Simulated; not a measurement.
# Single-point calculation of Sr₂ZnMoO₆

Sr₂ZnMoO₆ (I4/m, 10 atoms in the cell), computed with DFT PBE, scalar-relativistic, plane waves, PAW, no spin polarisation.

The structure derives from an entry of the Crystallography Open Database. Figures and captions count atoms from 1; the log counts them from 0 in places.

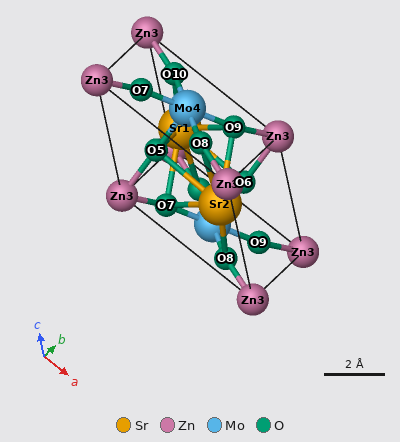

**Figure 1.** The input geometry (ball-and-stick view of the cell of the calculation, seen slightly off an axis; atoms are numbered from 1 in the order of the input).

## The input
```yaml
crystal:
  lattice:
    - [5.58682, 0.0, 0.0]
    - [0.0, 5.58682, 0.0]
    - [-2.79341, -2.79341, 3.9932]
  atoms:
    - { symbol: Sr, position: [0.25, 0.75, 0.5] }
    - { symbol: Sr, position: [0.75, 0.25, 0.5] }
    - { symbol: Zn, position: [0.0, 0.0, 0.0] }
    - { symbol: Mo, position: [0.5, 0.5, 0.0] }
    - { symbol: O, position: [0.26114, 0.26114, 0.52228] }
    - { symbol: O, position: [0.73886, 0.73886, 0.47772] }
    - { symbol: O, position: [0.22558, 0.29333, 0.0] }
    - { symbol: O, position: [0.70667, 0.22558, 0.0] }
    - { symbol: O, position: [0.77442, 0.70667, 0.0] }
    - { symbol: O, position: [0.29333, 0.77442, 0.0] }
basis:
  ecutwfc: 420
  fft_grid_basis: typed
kpoints:
  mp_grid: { grid: [6, 6, 6] }
hamiltonian:
  xc: pbe
scf:
  occupations: { method: gaussian, width: 0.05 }
output:
  forces: true
  stress: true
  eigenvalues: true
  bader: true
  write_density: true
  volumetric_format: npy
  elf: true
```

Run on 2 threads of AMD EPYC (Zen 5), 16 GiB of memory available, shared host.

Launched with:
```bash
dft run input.yaml --threads 2 --pin off --max-ram 4096MiB --backend cpu --events-out ev --progress --plain --runs-dir out
```

## The program's output
```
Engine: dft, x86_64-unknown-linux-gnu
Pseudopotentials: kind: paw
Pseudopotential: Sr, paw, valence charge 10, recommended cutoff 420 eV (normal), Sr.paw
Pseudopotential: Zn, paw, valence charge 12, recommended cutoff 420 eV (normal), Zn.paw
Pseudopotential: Mo, paw, valence charge 14, recommended cutoff 420 eV (normal), Mo.paw
Pseudopotential: O, paw, valence charge 6, recommended cutoff 420 eV (normal), O.paw
Functional definition: PBE
  parameter kappa = 0.804
  parameter beta = 0.06672455060314922
  exchange = pbe_x(kappa = kappa, mu = beta*pi^2/3)
  correlation = pbe_c(beta = beta)
Crystal: 10 atoms, lattice volume = 124.638 Å³
Basis set: ecut = 420 eV, 2429 PW (Γ), exchange–correlation on 80×80×80 points (8 copies of the dense FFT grid, shifted against one another)
Bands: 51, of which v1, the nominal top of the filled ones, is band 41 counted from 1 (40 counted from 0)
Symmetry: 8 space group operations
Space group: I4/m (ITA 87), of the structure as read, at distance tolerance 5.0e-5 Å
k-points: 36 of 216
Non-local potential: Sr, projectors of the file, l = 0: 3, l = 1: 2, l = 2: 2
Non-local potential: Zn, projectors of the file, l = 0: 2, l = 1: 2, l = 2: 3, l = 3: 1
Non-local potential: Mo, projectors of the file, l = 0: 3, l = 1: 2, l = 2: 2, l = 3: 1
Non-local potential: O, projectors of the file, l = 0: 2, l = 1: 2, l = 2: 1
PAW form: soft (Blöchl's): semilocal exchange-correlation on the pseudo side does not see the compensation charge
PAW one-centre angular grid: Sr, 110 points (default); XC on 64 Gauss nodes
PAW one-centre angular grid: Zn, 590 points (default); XC on 64 Gauss nodes
PAW one-centre angular grid: Mo, 590 points (default); XC on 64 Gauss nodes
PAW one-centre angular grid: O, 110 points (default); XC on 64 Gauss nodes
Initial density: superposition of atomic densities (neutral atoms: chi_scale 0, normalization atom), corrected by the library's trained network
Initial wavefunctions: pseudopotential atomic-orbital guess
Functional: x = pbe(κ = 0.804, μ = 0.2195149727645171), c = pbe(β = 0.06672455060314922)
SCF iter   1: F=—  HF=-18776.609605 eV  |F-HF|=—  |Δ(HF+E_count)|=         —  Δρ=1.96e-3  dr2=7.90e-3  ethr=1.77e-3  ⟨swp⟩=9.5  Hψ=8953  notcnv=0  defer=17
preconditioner: auto → Resta (q_TF=auto, 2.544 Å⁻¹)  ε∞=5.5  [insulator: Δε(μ)=2.233 eV  Ē_g=13.119 eV  σ=0.050 eV  W_gap=1.00  n_scr=26 (ndim 8)  ℏωp=27.8 eV  f_vac=0.002  D(μ)=0.00/eV (n_scr^D=0)  ε∞_Penn≈5.5]
SCF iter   2: F=—  HF=-18776.614227 eV  |F-HF|=—  |Δ(HF+E_count)|=   4.62e-3  Δρ=1.17e-3  dr2=3.31e-3  ethr=9.63e-6  ⟨swp⟩=2.5  Hψ=3542  notcnv=0  defer=61
SCF iter   3: F=—  HF=-18776.614044 eV  |F-HF|=—  |Δ(HF+E_count)|=   1.83e-4  Δρ=6.27e-4  dr2=3.05e-4  ethr=4.04e-6  ⟨swp⟩=2.0  Hψ=2472  notcnv=0  defer=61
SCF iter   4: F=—  HF=-18776.613938 eV  |F-HF|=—  |Δ(HF+E_count)|=   1.06e-4  Δρ=2.03e-4  dr2=4.11e-5  ethr=3.72e-7  ⟨swp⟩=2.0  Hψ=2522  notcnv=0  defer=61
SCF iter   5: F=—  HF=-18776.613917 eV  |F-HF|=—  |Δ(HF+E_count)|=   2.07e-5  Δρ=6.11e-5  dr2=4.58e-6  ethr=5.02e-8  ⟨swp⟩=2.0  Hψ=2488  notcnv=0  defer=61
SCF iter   6: F=—  HF=-18776.613916 eV  |F-HF|=—  |Δ(HF+E_count)|=   1.86e-6  Δρ=2.71e-5  dr2=7.89e-7  ethr=5.58e-9  ⟨swp⟩=2.0  Hψ=2469  notcnv=0  defer=61
SCF iter   7: F=-18776.613916 eV  HF=-18776.613916 eV  |F-HF|=2.76e-8  |Δ(HF+E_count)|=   1.68e-7  Δρ=5.40e-6  dr2=6.99e-8  ethr=1.22e-10  ⟨swp⟩=10.1  Hψ=9898  notcnv=0
SCF 1 converged in 7 iterations: F = -18776.613916 eV  dr2 = 6.99e-8
  greatest PAW one-centre occupation: 0.998 electrons in one spin orbital (limit 2), on the Mo atom at site 3 (counted from 0), in its partial waves of l = 0
```

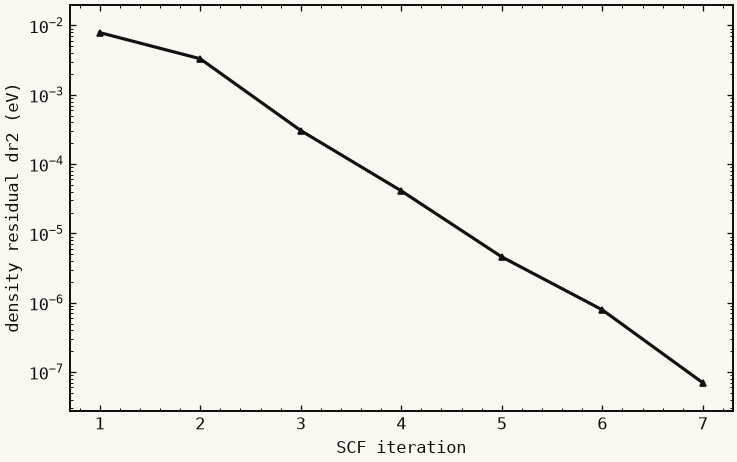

**Figure 2.** Convergence of the self-consistent field: density residual dr2 against the SCF iteration. The residual falls at every step.

```
SCF converged after 7 iterations
Free energy (F): -18776.613916 eV
Harris-Foulkes:  -18776.613916 eV  (|F-HF|=2.76e-8)
Internal energy: -18776.613916 eV  (E = F + TS)
E sigma→0 (E₀):  -18776.613916 eV
Fermi energy:    10.660868 eV
--- Per-component energies (eV) ---
  E_band       = -197.004786
  E_kinetic    = 2116.288884
  E_local      = -5944.710941  (includes V_loc(G=0)·N_el)
  E_nonlocal   = 1450.806871
  E_hartree    = 2099.031524
  E_xc         = -1112.769801
  E_vxc        = -1173.839996  (∫ρ·V_xc dr)
  E_paw        = -11370.647940  (= ΣΔE_a)
  E_vpaw       = -843.615734  (= ΣTr[D̂ρ^β])
  E_aug_tail   = 0.014175  (compensation charges beyond the density's cutoff)
  E_ewald      = -6014.626687
  E_smearing   = -0.000000  (= −TS)
  E_closure    = 0.000000  (closes the sum)
  Σ components = -18776.613916   (vs F -18776.613916, Δ=0.00e0)
--- Forces (eV/Å), atoms counted from 1 ---
  atom   1  Sr     0.00000000    -0.00000000    -0.00000000
  atom   2  Sr     0.00000000    -0.00000000     0.00000000
  atom   3  Zn     0.00000000     0.00000000     0.00000000
  atom   4  Mo     0.00000000    -0.00000000     0.00000000
  atom   5  O      0.00000000     0.00000000    -0.20501868
  atom   6  O      0.00000000     0.00000000     0.20501868
  atom   7  O     -0.07509484     0.12156893     0.00000000
  atom   8  O     -0.12156893    -0.07509484     0.00000000
  atom   9  O      0.07509484    -0.12156893     0.00000000
  atom  10  O      0.12156893     0.07509484     0.00000000
  max |Σ_I F_I| component: 0.00e0 eV/Å
--- Stress (GPa, compression-positive) ---
        3.570675       0.000000       0.000000
       -0.000000       3.570675       0.000000
        0.000000       0.000000       4.347955
  P = ⅓ Tr σ = 3.8298 GPa (38.298 kbar)
--- Band table (eV; the first three rows and the last of 36) ---
  k-point 0: bands = ["-52.2942", "-26.4437", "-26.4079", "-26.4079", "-23.2815", "-23.2306", "-8.0199", "-7.3436", "-7.2210", "-6.7130", "-6.7130", "-6.6960", "-5.5233", "-5.5233", "-5.2619", "-5.2460", "-5.2062", "-5.2062", "3.9278", "3.9591", "3.9850", "4.7927", "4.8011", "4.8011", "6.0118", "6.0118", "6.0697", "6.4350", "6.4444", "6.4444", "7.1574", "7.2591", "8.2197", "8.2657", "8.2657", "8.8310", "8.8523", "8.8523", "9.1221", "9.2999", "9.2999", "11.9785", "11.9785", "12.0250", "14.8641", "14.9229", "15.6098", "16.2535", "16.3212", "16.3212", "17.2310"]
  k-point 1: bands = ["-52.2942", "-26.4442", "-26.4079", "-26.4079", "-23.2763", "-23.2345", "-8.0359", "-7.3502", "-7.2931", "-6.8269", "-6.8269", "-6.7174", "-5.4053", "-5.4053", "-5.2283", "-5.1663", "-5.1663", "-5.0966", "3.9275", "3.9585", "4.4601", "4.6700", "4.8949", "4.8949", "5.4216", "5.8283", "5.8283", "6.0155", "6.5225", "6.5225", "7.2604", "7.4700", "8.0734", "8.1874", "8.1874", "8.7436", "8.7436", "8.7812", "9.1183", "9.1183", "9.3218", "11.9600", "12.1349", "12.1349", "15.2214", "15.3654", "15.7891", "16.1920", "16.7903", "16.7903", "17.2382"]
  k-point 2: bands = ["-52.2942", "-26.4450", "-26.4080", "-26.4080", "-23.2657", "-23.2421", "-8.1484", "-7.4757", "-7.1904", "-7.0047", "-7.0047", "-6.7431", "-5.2819", "-5.2819", "-5.1913", "-5.0231", "-5.0231", "-4.8136", "3.6291", "3.9569", "4.4059", "4.5141", "5.1075", "5.1075", "5.6107", "5.6107", "5.8267", "5.9374", "6.5093", "6.5093", "7.2543", "7.2642", "7.7947", "8.0130", "8.0130", "8.5197", "8.5197", "8.6651", "8.8096", "8.8096", "9.3440", "11.8415", "12.4764", "12.4764", "14.8143", "15.9756", "16.1533", "16.9883", "17.2935", "17.6237", "17.8944"]
  k-point 35: bands = ["-52.2942", "-26.4439", "-26.4094", "-26.4086", "-23.2564", "-23.2496", "-8.0777", "-7.7155", "-7.2394", "-7.1021", "-6.8947", "-6.8485", "-5.2093", "-5.2016", "-5.0761", "-4.9237", "-4.8457", "-4.8420", "3.4487", "4.0837", "4.4792", "4.4823", "5.0379", "5.2517", "5.3878", "5.4913", "5.6422", "5.7040", "6.7464", "7.1806", "7.2826", "7.4512", "7.4537", "7.6374", "7.9550", "8.0154", "8.2800", "8.7263", "8.7335", "8.8935", "9.1028", "11.9537", "12.3989", "12.5269", "14.7898", "16.8796", "16.9289", "17.2795", "17.5012", "17.6088", "17.8079"]
--- Bader charges: 10 sites ---
  site symbol  charge [e]  shift [e]
     0     Sr      1.6111     0.0000
     1     Sr      1.6111     0.0000
     2     Zn      1.3420     0.0088
     3     Mo      2.7142     0.0069
     4      O     -1.2145     0.0026
     5      O     -1.2145     0.0026
     6      O     -1.2124     0.0026
     7      O     -1.2123     0.0026
     8      O     -1.2123     0.0026
     9      O     -1.2124     0.0026
  estimated error of the sums over rays = 2.8e-4 e
```

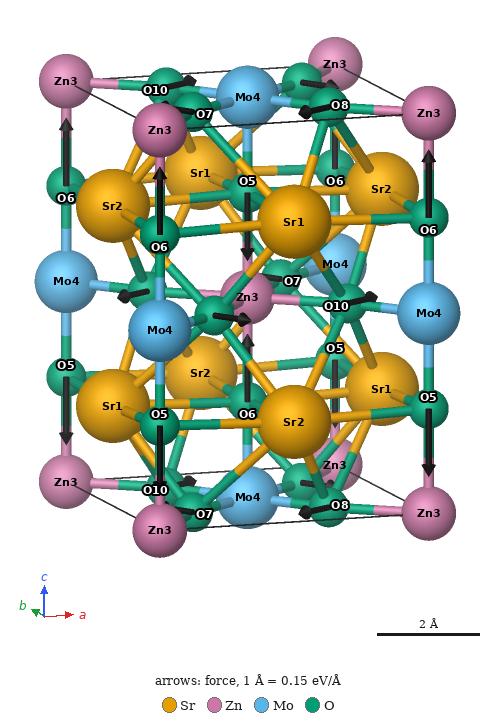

**Figure 3.** Forces on the atoms as black arrows (ball-and-stick view of the cell 2 times as large as that of the calculation, set on its symmetry axes, seen slightly off an axis; atoms are numbered from 1 in the order of the input). The largest act on O5, O6 (0.21 eV/Å); O7, O8, O9, O10 (0.14 eV/Å). The geometry is not a stationary point of this energy.

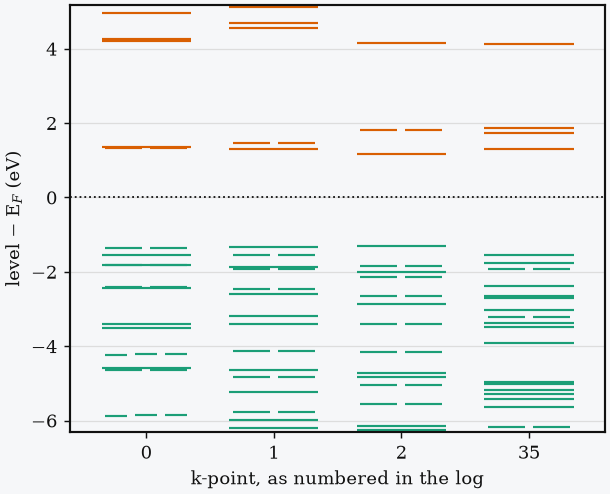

**Figure 4.** Kohn–Sham levels near the Fermi level (dotted) at the few k-points that the log prints; levels within 0.02 eV of each other stand side by side. Among these points the highest filled and lowest empty levels are 2.50 eV apart; the gap on the full mesh, 2.17 eV, has an edge at a point that isn't printed.

## Key numbers

- outcome: converged
- space group (tolerance 0.01 Å): I4/m (87)
- electrons treated: 82
- free energy: −18776.6139 eV
- Fermi energy: 10.661 eV
- gap on the k-point mesh: 2.17 eV
- pressure: 3.83 GPa
- largest force (length of the vector): 0.205 eV/Å
- wall time: 29 s (CPU time 58 s)
- peak memory: 0.6 GiB
